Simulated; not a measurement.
# 1T-PtSe₂ monolayer stretched by 5 %: density of states by element and shell

1T-PtSe₂ monolayer stretched by 5 %; a = 3.910 Å in the plane. Calculated with the PBEsol functional (a plane-wave cutoff of 420 eV and 12 × 12 × 1 k-points). The curves are smoothed (Gaussian, σ = 0.14 eV). Zero is the top of the valence band.

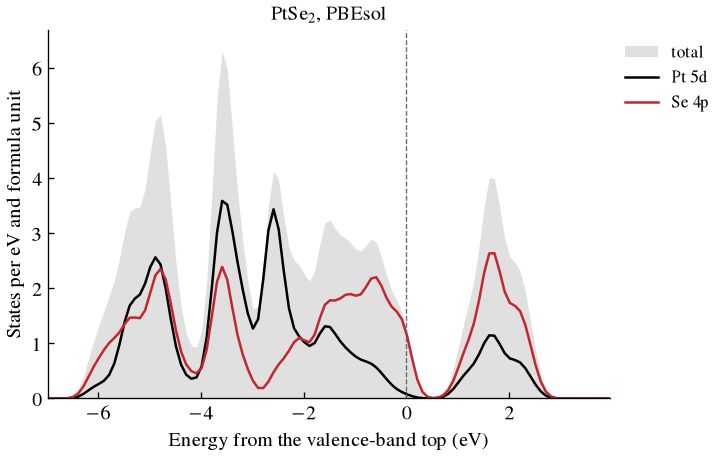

The uppermost 1 eV of the filled states is mostly Se 4p (79 %) with Pt 5d (18 %). Above the gap of 1.0 eV, the first 1.5 eV of empty states are mostly Se 4p (66 %) with Pt 5d (29 %). The upper valence band spans 6.4 eV and holds 18 electrons per formula unit.

PBEsol as a rule gives too small a gap. The run has no spin–orbit coupling, which matters for Pt.

Run time: 4.2 s on 4 threads of Intel Xeon Platinum 8375C at 2.90GHz (Ice Lake), shared host (SCF, states at listed k-points and DOS, PBEsol, PtSe2, 3 atoms, k-mesh 12×12×1, cutoff 420 eV).
